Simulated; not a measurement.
**Ta_i (4-fold void) (+1) in a 80-atom cell of LiTaO3 (R3c)**

How does the lattice of LiTaO3 (R3c) respond to Ta_i (4-fold void) at charge +1, and which states lie at the filling edge? The model is a cell of 80 host atoms with 1 Ta put in.

Calculated with an electronic-structure code; plane-wave PAW DFT, PBEsol; relaxation and single points of a defect supercell at fixed charge in a uniform background.

## Step 1: Set-up

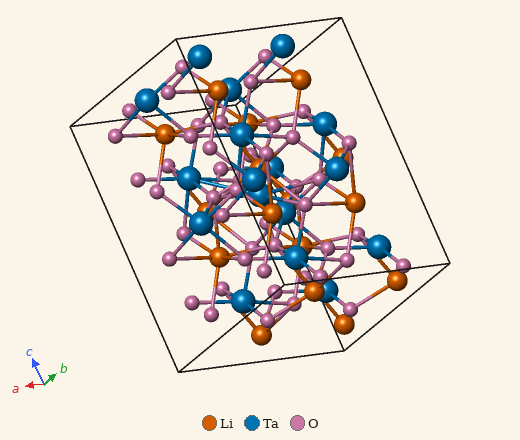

The starting structure, seen slightly off an axis (lithium orange, tantalum blue, oxygen pink).

The cell holds 81 atoms: 16 Li, 17 Ta and 48 O. Cell: a = 10.934 Å, b = 10.934 Å, c = 10.934 Å, α = 56.1°, β = 56.1°, γ = 56.1°. It derives from LiTaO3 (space group R3c). Nearest the centre at fractional (0.372, 0.286, 0.319): Ta81 at 0.00 Å, Li2 at 1.86 Å, O10 at 1.87 Å, O5 at 1.87 Å, O48 at 1.89 Å, Ta4 at 2.14 Å, O9 at 2.39 Å, O27 at 2.45 Å. The cell carries charge +1.

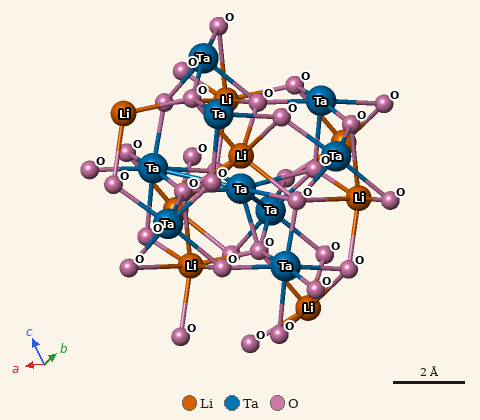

The atoms within 5 Å of the centre.

Known beforehand: the electronic dielectric constant, (5.06, 5.06, 5.17), and the static one, (42.66, 42.66, 37.55), from a response run on this crystal (DFPT, PBEsol) at that run's own cell.

The cell's shortest repeat is 10.3 Å.

## Step 2: Geometry, PBEsol

Each atom starts 0.05 Å or so off its site in a random direction. Forces are taken at one point at (¼, ¼, ¼). The cell holds 1 electron fewer than the neutral one, with a uniform background that keeps it neutral on the whole.

qp1.relax/input.yaml reads:

```yaml
crystal:
  lattice:
    - [5.13920616, 2.96712202, 9.18299694]
    - [-5.13920616, 2.96712202, 9.18299694]
    - [0.0, -5.93424415, 9.18299691]
  atoms:
    - { symbol: Li, position: [0.14120164, 0.14120164, 0.14120164] }
    - { symbol: Li, position: [0.39120164, 0.39120164, 0.39120164] }
    - { symbol: Ta, position: [0.49959563, 0.49959563, 0.49959563] }
    - { symbol: Ta, position: [0.24959563, 0.24959563, 0.24959563] }
    - { symbol: O, position: [0.43227095, 0.30853345, 0.11249782] }
    - { symbol: O, position: [0.18227095, 0.36249782, 0.05853345] }
    - { symbol: O, position: [0.36249782, 0.05853345, 0.18227095] }
    - { symbol: O, position: [0.05853345, 0.18227095, 0.36249782] }
    - { symbol: O, position: [0.11249782, 0.43227095, 0.30853345] }
    - { symbol: O, position: [0.30853345, 0.11249782, 0.43227095] }
    - { symbol: Li, position: [0.14120164, 0.14120164, 0.64120164] }
    - { symbol: Li, position: [0.39120164, 0.39120164, 0.89120164] }
    - { symbol: Ta, position: [0.49959563, 0.49959563, 0.99959563] }
    - { symbol: Ta, position: [0.24959563, 0.24959563, 0.74959563] }
    - { symbol: O, position: [0.43227095, 0.30853345, 0.61249782] }
    - { symbol: O, position: [0.18227095, 0.36249782, 0.55853345] }
    - { symbol: O, position: [0.36249782, 0.05853345, 0.68227095] }
    - { symbol: O, position: [0.05853345, 0.18227095, 0.86249782] }
    - { symbol: O, position: [0.11249782, 0.43227095, 0.80853345] }
    - { symbol: O, position: [0.30853345, 0.11249782, 0.93227095] }
    - { symbol: Li, position: [0.14120164, 0.64120164, 0.14120164] }
    - { symbol: Li, position: [0.39120164, 0.89120164, 0.39120164] }
    - { symbol: Ta, position: [0.49959563, 0.99959563, 0.49959563] }
    - { symbol: Ta, position: [0.24959563, 0.74959563, 0.24959563] }
    - { symbol: O, position: [0.43227095, 0.80853345, 0.11249782] }
    - { symbol: O, position: [0.18227095, 0.86249782, 0.05853345] }
    - { symbol: O, position: [0.36249782, 0.55853345, 0.18227095] }
    - { symbol: O, position: [0.05853345, 0.68227095, 0.36249782] }
    - { symbol: O, position: [0.11249782, 0.93227095, 0.30853345] }
    - { symbol: O, position: [0.30853345, 0.61249782, 0.43227095] }
    - { symbol: Li, position: [0.14120164, 0.64120164, 0.64120164] }
    - { symbol: Li, position: [0.39120164, 0.89120164, 0.89120164] }
    - { symbol: Ta, position: [0.49959563, 0.99959563, 0.99959563] }
    - { symbol: Ta, position: [0.24959563, 0.74959563, 0.74959563] }
    - { symbol: O, position: [0.43227095, 0.80853345, 0.61249782] }
    - { symbol: O, position: [0.18227095, 0.86249782, 0.55853345] }
    - { symbol: O, position: [0.36249782, 0.55853345, 0.68227095] }
    - { symbol: O, position: [0.05853345, 0.68227095, 0.86249782] }
    - { symbol: O, position: [0.11249782, 0.93227095, 0.80853345] }
    - { symbol: O, position: [0.30853345, 0.61249782, 0.93227095] }
    - { symbol: Li, position: [0.64120164, 0.14120164, 0.14120164] }
    - { symbol: Li, position: [0.89120164, 0.39120164, 0.39120164] }
    - { symbol: Ta, position: [0.99959563, 0.49959563, 0.49959563] }
    - { symbol: Ta, position: [0.74959563, 0.24959563, 0.24959563] }
    - { symbol: O, position: [0.93227095, 0.30853345, 0.11249782] }
    - { symbol: O, position: [0.68227095, 0.36249782, 0.05853345] }
    - { symbol: O, position: [0.86249782, 0.05853345, 0.18227095] }
    - { symbol: O, position: [0.55853345, 0.18227095, 0.36249782] }
    - { symbol: O, position: [0.61249782, 0.43227095, 0.30853345] }
    - { symbol: O, position: [0.80853345, 0.11249782, 0.43227095] }
    - { symbol: Li, position: [0.64120164, 0.14120164, 0.64120164] }
    - { symbol: Li, position: [0.89120164, 0.39120164, 0.89120164] }
    - { symbol: Ta, position: [0.99959563, 0.49959563, 0.99959563] }
    - { symbol: Ta, position: [0.74959563, 0.24959563, 0.74959563] }
    - { symbol: O, position: [0.93227095, 0.30853345, 0.61249782] }
    - { symbol: O, position: [0.68227095, 0.36249782, 0.55853345] }
    - { symbol: O, position: [0.86249782, 0.05853345, 0.68227095] }
    - { symbol: O, position: [0.55853345, 0.18227095, 0.86249782] }
    - { symbol: O, position: [0.61249782, 0.43227095, 0.80853345] }
    - { symbol: O, position: [0.80853345, 0.11249782, 0.93227095] }
    - { symbol: Li, position: [0.64120164, 0.64120164, 0.14120164] }
    - { symbol: Li, position: [0.89120164, 0.89120164, 0.39120164] }
    - { symbol: Ta, position: [0.99959563, 0.99959563, 0.49959563] }
    - { symbol: Ta, position: [0.74959563, 0.74959563, 0.24959563] }
    - { symbol: O, position: [0.93227095, 0.80853345, 0.11249782] }
    - { symbol: O, position: [0.68227095, 0.86249782, 0.05853345] }
    - { symbol: O, position: [0.86249782, 0.55853345, 0.18227095] }
    - { symbol: O, position: [0.55853345, 0.68227095, 0.36249782] }
    - { symbol: O, position: [0.61249782, 0.93227095, 0.30853345] }
    - { symbol: O, position: [0.80853345, 0.61249782, 0.43227095] }
    - { symbol: Li, position: [0.64120164, 0.64120164, 0.64120164] }
    - { symbol: Li, position: [0.89120164, 0.89120164, 0.89120164] }
    - { symbol: Ta, position: [0.99959563, 0.99959563, 0.99959563] }
    - { symbol: Ta, position: [0.74959563, 0.74959563, 0.74959563] }
    - { symbol: O, position: [0.93227095, 0.80853345, 0.61249782] }
    - { symbol: O, position: [0.68227095, 0.86249782, 0.55853345] }
    - { symbol: O, position: [0.86249782, 0.55853345, 0.68227095] }
    - { symbol: O, position: [0.55853345, 0.68227095, 0.86249782] }
    - { symbol: O, position: [0.61249782, 0.93227095, 0.80853345] }
    - { symbol: O, position: [0.80853345, 0.61249782, 0.93227095] }
    - { symbol: Ta, position: [0.37181, 0.285581, 0.319469] }
  host:
    repeats: [2, 2, 2]
    atoms:
      - { symbol: Li, position: [0.28240328, 0.28240328, 0.28240328] }
      - { symbol: Li, position: [0.78240328, 0.78240328, 0.78240328] }
      # ... 8 more atoms of the perfect host
total_charge: 1
basis:
  ecutwfc: 420
  xc_grid: 2
hamiltonian:
  xc: pbesol
kpoints:
  mp_grid: { grid: [1, 1, 1], shift: [0.25, 0.25, 0.25] }
scf:
  occupations: { method: fixed }
  max_iter: 100
output:
  forces: true
  charged_corrections:
    epsilon: [5.06, 5.06, 5.17]
    static_epsilon: [42.66, 42.66, 37.55]
    defect_position: [0.37181, 0.285581, 0.319469]
relax:
  f_tol: 0.02
  max_steps: 80
  random_displacement: { amplitude: 0.05, seed: 8707 }
checkpoint:
  write: "../qp1.relax.run"
  compress: false
  write_wavefunctions: true
  write_every: 100000
```

Launch:

```sh
dft run input.yaml --threads 4 --pin off --max-ram 14131MiB --backend cpu --events-out ev --progress --plain --runs-dir out
```

Numbers of over 12 decimals in the logs are rounded to 6 here.

Log:

```text
[... repeated set-up lines and file paths are left out, and long positions are rounded to six places ...]
Engine: dft, aarch64-unknown-linux-gnu
Pseudopotentials: kind: paw
Pseudopotential: Li, paw, valence charge 3, recommended cutoff 420 eV (normal), Li.paw
Pseudopotential: Ta, paw, valence charge 13, recommended cutoff 420 eV (normal), Ta.paw
Pseudopotential: O, paw, valence charge 6, recommended cutoff 420 eV (normal), O.paw
Functional definition: PBEsol
  exchange = pbesol_x
  correlation = pbesol_c
Crystal: 81 atoms, lattice volume = 840.170 Å³
Basis set: ecut = 420 eV, 16399 PW (Γ), exchange–correlation on 150×150×150 points (8 copies of the dense FFT grid, shifted against one another)
Bands: 359, of which v1, the nominal top of the filled ones, is band 278 counted from 1 (277 counted from 0)
Symmetry: 1 space group operations
k-points: 1
Non-local potential: Li, projectors of the file, l = 0: 3, l = 1: 2, l = 2: 1
Non-local potential: Ta, projectors of the file, l = 0: 3, l = 1: 2, l = 2: 2, l = 3: 1
Non-local potential: O, projectors of the file, l = 0: 2, l = 1: 2, l = 2: 1
PAW form: soft (Blöchl's): semilocal exchange-correlation on the pseudo side does not see the compensation charge
PAW frozen core: Ta, regenerated for the run's functional, and the local potential with it (the file was generated under x = pbe(κ = 0.804, μ = 0.219515), c = pbe(β = 0.066725))
PAW frozen core: O, regenerated for the run's functional, and the local potential with it (the file was generated under x = pbe(κ = 0.804, μ = 0.219515), c = pbe(β = 0.066725))
PAW one-centre angular grid: Li, 110 points (default); XC on 64 Gauss nodes
PAW one-centre angular grid: Ta, 590 points (default); XC on 64 Gauss nodes
PAW one-centre angular grid: O, 110 points (default); XC on 64 Gauss nodes
Initial density: superposition of atomic densities (neutral atoms scaled as one to the charged cell's electrons: chi_scale 0, normalization atom), corrected by the library's trained network
Initial wavefunctions: pseudopotential atomic-orbital guess
Functional: x = pbesol(κ = 0.804, μ = 0.123457), c = pbesol(β = 0.046)
SCF iter   1: F=—  HF=-196974.284355 eV  |F-HF|=—  |Δ(HF+E_count)|=         —  Δρ=1.84e-2  dr2=3.02e0  ethr=1.77e-3  ⟨swp⟩=5.0  Hψ=1119  notcnv=0  defer=79
preconditioner: auto → Resta (q_TF=auto, 2.547 Å⁻¹)  ε∞=5.2  [insulator: Δε(μ)=0.359 eV  Ē_g=12.340 eV  n_scr=234 (ndim 8)  ℏωp=25.2 eV  f_vac=0.018  ε∞_Penn≈5.2]
SCF iter   2: F=—  HF=-196973.635623 eV  |F-HF|=—  |Δ(HF+E_count)|=   6.49e-1  Δρ=6.74e-3  dr2=2.86e-1  ethr=5.44e-4  ⟨swp⟩=3.0  Hψ=519  notcnv=0  defer=78
SCF iter   3: F=—  HF=-196973.573684 eV  |F-HF|=—  |Δ(HF+E_count)|=   6.19e-2  Δρ=3.08e-3  dr2=7.76e-2  ethr=5.14e-5  ⟨swp⟩=3.0  Hψ=550  notcnv=0  defer=79
SCF iter   4: F=—  HF=-196973.558185 eV  |F-HF|=—  |Δ(HF+E_count)|=   1.55e-2  Δρ=1.95e-3  dr2=3.08e-2  ethr=1.40e-5  ⟨swp⟩=3.0  Hψ=553  notcnv=0  defer=79
SCF iter   5: F=—  HF=-196973.551925 eV  |F-HF|=—  |Δ(HF+E_count)|=   6.26e-3  Δρ=8.46e-4  dr2=6.79e-3  ethr=5.53e-6  ⟨swp⟩=3.0  Hψ=552  notcnv=0  defer=79
SCF iter   6: F=—  HF=-196973.551263 eV  |F-HF|=—  |Δ(HF+E_count)|=   6.61e-4  Δρ=3.30e-4  dr2=1.05e-3  ethr=1.22e-6  ⟨swp⟩=2.0  Hψ=506  notcnv=0  defer=79
SCF iter   7: F=—  HF=-196973.551141 eV  |F-HF|=—  |Δ(HF+E_count)|=   1.22e-4  Δρ=1.09e-4  dr2=1.42e-4  ethr=1.88e-7  ⟨swp⟩=3.0  Hψ=482  notcnv=0  defer=79
SCF iter   8: F=—  HF=-196973.551136 eV  |F-HF|=—  |Δ(HF+E_count)|=   4.91e-6  Δρ=4.02e-5  dr2=1.62e-5  ethr=2.56e-8  ⟨swp⟩=2.0  Hψ=479  notcnv=0  defer=79
SCF iter   9: F=-196973.551136 eV  HF=-196973.551136 eV  |F-HF|=8.17e-7  |Δ(HF+E_count)|=   9.90e-8  Δρ=1.89e-5  dr2=2.78e-6  ethr=1.80e-9  ⟨swp⟩=4.0  Hψ=1051  notcnv=0
SCF 1 converged in 9 iterations: F = -196973.551136 eV  dr2 = 2.78e-6
  greatest PAW one-centre occupation: 1.000 electrons in one spin orbital (limit 2), on the Li atom at site 1 (counted from 0), in its partial waves of l = 0
relax step   1: F+E_penalty+E_count = -196973.55113552 eV  Δ(F+E_penalty+E_count) = +0.000e0 eV  max|allowed force component| = 2.183e1 eV/Å  Δτ_max = 0.0000 Å  (9 SCF iters, dr2 threshold 1.00e-5 eV, accepted)
[... the SCF cycles and remarks between the steps are left out from here to the last step ...]
relax step   2: F+E_penalty+E_count = -196980.58275223 eV  Δ(F+E_penalty+E_count) = -7.032e0 eV  max|allowed force component| = 6.342e0 eV/Å  Δτ_max = 0.1948 Å  (7 SCF iters, dr2 threshold 1.00e-4 eV, accepted)
relax step   3: F+E_penalty+E_count = -196983.55083133 eV  Δ(F+E_penalty+E_count) = -2.968e0 eV  max|allowed force component| = 3.729e0 eV/Å  Δτ_max = 0.1979 Å  (8 SCF iters, dr2 threshold 1.00e-4 eV, accepted)
relax step   4: F+E_penalty+E_count = -196984.60033864 eV  Δ(F+E_penalty+E_count) = -1.050e0 eV  max|allowed force component| = 1.404e0 eV/Å  Δτ_max = 0.2000 Å  (7 SCF iters, dr2 threshold 1.00e-4 eV, accepted)
relax step   5: F+E_penalty+E_count = -196984.64119343 eV  Δ(F+E_penalty+E_count) = -4.085e-2 eV  max|allowed force component| = 8.835e-1 eV/Å  Δτ_max = 0.2000 Å  (7 SCF iters, dr2 threshold 1.00e-4 eV, accepted)
relax step   6: F+E_penalty+E_count = -196984.91159288 eV  Δ(F+E_penalty+E_count) = -2.704e-1 eV  max|allowed force component| = 1.706e-1 eV/Å  Δτ_max = 0.1262 Å  (6 SCF iters, dr2 threshold 1.00e-4 eV, accepted)
relax step   7: F+E_penalty+E_count = -196984.92499682 eV  Δ(F+E_penalty+E_count) = -1.340e-2 eV  max|allowed force component| = 1.308e-1 eV/Å  Δτ_max = 0.0175 Å  (6 SCF iters, dr2 threshold 1.82e-6 eV, accepted)
relax step   8: F+E_penalty+E_count = -196984.78945093 eV  Δ(F+E_penalty+E_count) = +1.355e-1 eV  max|allowed force component| = 6.421e-1 eV/Å  Δτ_max = 0.1932 Å  (8 SCF iters, dr2 threshold 1.07e-6 eV, rejected (line search))
relax step   9: F+E_penalty+E_count = -196984.93578516 eV  Δ(F+E_penalty+E_count) = -1.079e-2 eV  max|allowed force component| = 3.410e-2 eV/Å  Δτ_max = 0.0464 Å  (10 SCF iters, accepted)
relax step  10: F+E_penalty+E_count = -196984.93665035 eV  Δ(F+E_penalty+E_count) = -8.652e-4 eV  max|allowed force component| = 3.598e-2 eV/Å  Δτ_max = 0.0059 Å  (7 SCF iters, accepted)
SCF iter   1: F=—  HF=-196984.937674 eV  |F-HF|=—  |Δ(HF+E_count)|=         —  Δρ=4.20e-4  dr2=2.47e-3  ethr=2.93e-6  ⟨swp⟩=4.0  Hψ=575  notcnv=0  defer=79
SCF iter   2: F=—  HF=-196984.937344 eV  |F-HF|=—  |Δ(HF+E_count)|=   3.30e-4  Δρ=1.72e-4  dr2=2.67e-4  ethr=4.45e-7  ⟨swp⟩=2.0  Hψ=373  notcnv=0  defer=75
SCF iter   3: F=—  HF=-196984.937312 eV  |F-HF|=—  |Δ(HF+E_count)|=   3.23e-5  Δρ=8.98e-5  dr2=7.13e-5  ethr=4.81e-8  ⟨swp⟩=2.0  Hψ=490  notcnv=0  defer=75
SCF iter   4: F=—  HF=-196984.937401 eV  |F-HF|=—  |Δ(HF+E_count)|=   8.88e-5  Δρ=4.43e-5  dr2=1.71e-5  ethr=1.28e-8  ⟨swp⟩=2.0  Hψ=481  notcnv=0  defer=75
SCF iter   5: F=—  HF=-196984.937397 eV  |F-HF|=—  |Δ(HF+E_count)|=   3.55e-6  Δρ=9.72e-6  dr2=1.42e-6  ethr=3.07e-9  ⟨swp⟩=2.0  Hψ=488  notcnv=0  defer=75
SCF iter   6: F=—  HF=-196984.937397 eV  |F-HF|=—  |Δ(HF+E_count)|=   1.10e-7  Δρ=3.44e-6  dr2=1.51e-7  ethr=2.55e-10  ⟨swp⟩=2.0  Hψ=544  notcnv=0  defer=75
SCF iter   7: F=-196984.937397 eV  HF=-196984.937397 eV  |F-HF|=2.67e-8  |Δ(HF+E_count)|=   2.50e-8  Δρ=2.13e-6  dr2=4.80e-8  ethr=1.80e-11  ⟨swp⟩=4.0  Hψ=1045  notcnv=0
SCF 11 converged in 7 iterations: F = -196984.937397 eV  dr2 = 4.80e-8
relax step  11: F+E_penalty+E_count = -196984.93739695 eV  Δ(F+E_penalty+E_count) = -7.466e-4 eV  max|allowed force component| = 1.861e-2 eV/Å  Δτ_max = 0.0058 Å  (7 SCF iters, accepted)
NSCF: frozen V_eff on 1 k-points
the band table was solved once a step of the walk had ended and its energy, with any forces and stress, was formed, with the checks that follow a solve (1555 applications of the Hamiltonian). They found nothing against the state; [...]
SCF converged after 7 iterations
Free energy (F): -196984.937397 eV
Harris-Foulkes:  -196984.937397 eV  (|F-HF|=2.67e-8)
Internal energy: -196984.937397 eV  (E = F + TS)
E sigma→0 (E₀):  -196984.937397 eV
Fermi energy:    11.620751 eV
--- Per-component energies (eV) ---
  E_band       = -4674.969666
  E_kinetic    = 14950.656692
  E_local      = -32226.799294  (includes V_loc(G=0)·N_el)
  E_nonlocal   = 2080.994860
  E_hartree    = 11276.582280
  E_xc         = -7347.918483
  E_vxc        = -8162.374747  (∫ρ·V_xc dr)
  E_paw        = -148270.168655  (= ΣΔE_a)
  E_vpaw       = -3870.736151  (= ΣTr[D̂ρ^β])
  E_aug_tail   = 0.121042  (compensation charges beyond the density's cutoff)
  E_ewald      = -37453.731647
  E_core_change = 5.325810  (= ΣΔE_core)
  E_smearing   = -0.000000  (= −TS)
  E_closure    = 0.000000  (closes the sum)
  E_deformation_potential = 18.749572  (in the stress; not in F)
  Σ components = -196984.937397   (vs F -196984.937397, Δ=0.00e0)
--- Forces (eV/Å), atoms counted from 1 ---
  atom   1  Li     0.00065205     0.00216503     0.00293627
  atom   2  Li     0.00188102    -0.00823392     0.00109063
  [... 1 atom left out ...]
  atom   4  Ta    -0.00439895    -0.00929271     0.00664039
  atom   5  O      0.00887683     0.00683321    -0.01264100
  [... 3 atoms left out ...]
  atom   9  O     -0.00398525     0.00253970    -0.00394357
  atom  10  O      0.00916086     0.01540634     0.00128181
  [... 5 atoms left out ...]
  atom  16  O      0.00126878    -0.00696684    -0.00205153
  [... 10 atoms left out ...]
  atom  27  O      0.00121621    -0.00296070    -0.01307704
  [... 13 atoms left out ...]
  atom  41  Li     0.00023506     0.00057327    -0.00521466
  [... 6 atoms left out ...]
  atom  48  O     -0.00650176    -0.01596117    -0.00387950
  [... 32 atoms left out ...]
  atom  81  Ta    -0.01689957     0.01371322     0.01452080
  max |Σ_I F_I| component: 3.23e-5 eV/Å
--- Charged-cell corrections in eV (Makov–Payne, q = +1.000 e, ε = [42.660, 42.660, 37.550]) ---
  F (periodic)     = -196984.937397  (uncorrected; the corrections below are reported, never added to it)
  E_corr1          = +0.053693  (monopole, q²α_M/2ε̄L, of the cell on which ε is isotropic)
  F Makov-Payne    = -196984.883704  (F + E_corr1; no measured alignment; for a localised charge, not one spread in a band: unchecked)
  no potential alignment in this run, which stands beside a crystal: run the host's input off dft write-host-input, and read the two finished runs by dft place-levels (neither reads a slab, a wire or a sheet, whose cell leaves a vacuum)
--- Band table (eV) ---
  k-point 0: bands = ["-58.7996", "-58.7412", "-58.7126", "-58.6969", [... 351 left out ...] "18.3062", "18.3401", "18.4346", "18.4824"]
--- Relaxed structure (11 steps of the walk, 10 accepted, 0 SCFs on fresh bases) ---
  F+E_penalty+E_count = -196984.93739695 eV   max|allowed force component| = 1.861e-2 eV/Å
  atoms:
    - { symbol: Li, position: [0.132482, 0.131107, 0.127915] }
    - { symbol: Li, position: [0.412870, 0.422947, 0.405928] }
    [... 1 atom left out ...]
    - { symbol: Ta, position: [0.232058, 0.230552, 0.242184] }
    - { symbol: O, position: [0.432338, 0.298332, 0.107249] }
    [... 3 atoms left out ...]
    - { symbol: O, position: [0.119545, 0.438189, 0.297478] }
    - { symbol: O, position: [0.298572, 0.104611, 0.440713] }
    [... 5 atoms left out ...]
    - { symbol: O, position: [0.200363, 0.363620, 0.533827] }
    [... 10 atoms left out ...]
    - { symbol: O, position: [0.354092, 0.550030, 0.202280] }
    [... 13 atoms left out ...]
    - { symbol: Li, position: [0.659588, 0.132663, 0.132918] }
    [... 6 atoms left out ...]
    - { symbol: O, position: [0.548639, 0.199514, 0.362611] }
    [... 32 atoms left out ...]
    - { symbol: Ta, position: [0.340509, 0.321156, 0.319103] }
```

Elapsed: 2.4 min, on 4 threads of Arm Neoverse V2, shared host; peak memory 2 GiB; 9 min of CPU time.

(Continued in part 2 of 2.)

[Logs are printed without paths, hosts, clocks, repeated set-up lines and the standing remarks that a program may print on its own settings, such as how far it seeks lower states.]

[Hosts, paths, dates, database ids (printed as entryN), source tags and the programs' standing remarks are cut or masked in the printed files.]

[A defect's name tells the site on which it was built; relaxed atoms can leave that site.]

[For some hosts the program warned that the k-mesh of the response run may be too coarse for force constants and the static dielectric constant; such warnings are not shown here.]
